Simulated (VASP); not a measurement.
## ZrO2: gap on the k-mesh against volume scale, fitted and tested on a withheld row

System: ZrO2, 1 Zr and 2 O in the cell, space group Fm-3m. From the study “A VASP study of ZrO2 (rev-vdW-DF2): structure first, properties next”.

Method: rev-vdW-DF2; plane waves and PAW (Zr_sv, O) (VASP 6.6.1). Settings shared by all rows: PAW datasets (Zr_sv, O), PAW release PBE 64, 7×7×7 k-mesh, ENCUT 520 eV, ISMEAR 0, SIGMA 0.05 eV. Semilocal functionals usually underestimate gaps. Spin-orbit coupling is left out; it would split some degenerate bands. No search among competing phases was made, and a listed structure need not be the one stable at ambient conditions. All values are for a static lattice at zero temperature.

Computed values, one withheld:

| volume scale | gap on the k-mesh (eV) |
| --- | --- |
| 0.94 | 3.5945 |
| 0.96 | 3.5358 |
| 0.98 | 3.4770 |
| 1 | 3.4189 |
| 1.02 | 3.3613 |
| 1.04 | ? |
| 1.06 | 3.2472 |

**Question.** Fit the rows given and predict the gap on the k-mesh at volume scale = 1.04.

**Law.** While the same band edges bound the gap, it moves smoothly with the deformation; a parabola in u = ln(V/1) holds the slope and its change. In symbols, E_g = c0 + c1 u + c2 u², with gap on the k-mesh in eV.

**Fit.** Least squares on 6 rows gives c0 = 3.41896, c1 = -2.89477 and c2 = -0.911958.

```csv
volume scale,u,computed,fit,computed − fit
0.94,-0.061875,3.5945,3.59458,-0.00008
0.96,-0.040822,3.5358,3.53561,0.00019
0.98,-0.020203,3.4770,3.47707,-0.00007
1,0,3.4189,3.41896,-0.00006
1.02,0.019803,3.3613,3.36128,0.00002
1.06,0.058269,3.2472,3.24719,0.00001
```

The slope at u = 0 is -2.89 eV per unit of ln V, the volume deformation potential of the gap.

**Prediction.** At volume scale = 1.04, u = 0.039221, so the law predicts 3.30402 eV. The computed value is 3.3041 eV, 0.00008 above the prediction (under 0.1 % of it). The row lies between fitted rows, so this is an interpolation. The miss is about equal to the rms residual of the fit, 0.00009.

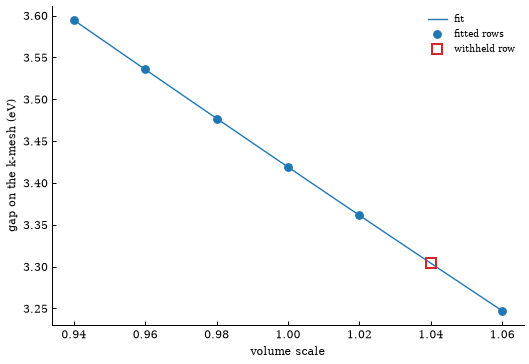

The rows, the fitted law and the withheld row.

Wall times in the study that this comes from, which may hold more runs than are used here (VASP, SCF, rev-vdW-DF2, ZrO2, 3 atoms, k-mesh 7×7×7, cutoff 520 eV): 7 runs, 41 to 54 s each, on 2 MPI ranks of Intel Xeon Platinum 8488C (Sapphire Rapids), shared host.

[Lines on the potential files, build, host, timing and source positions are cut from VASP's logs without a mark.]

[Logs are printed without paths, hosts, clocks, repeated set-up lines and the standing remarks that a program may print on its own settings, such as how far it seeks lower states.]

[Hosts, paths, dates, database ids (printed as entryN), source tags and the programs' standing remarks are cut or masked in the printed files.]

[A measured line is paired with the nearest computed mode of its activity, which favours agreement.]

[In band tables of VASP the shares of atoms and orbitals are scaled to a sum of 1 inside the atoms' spheres.]
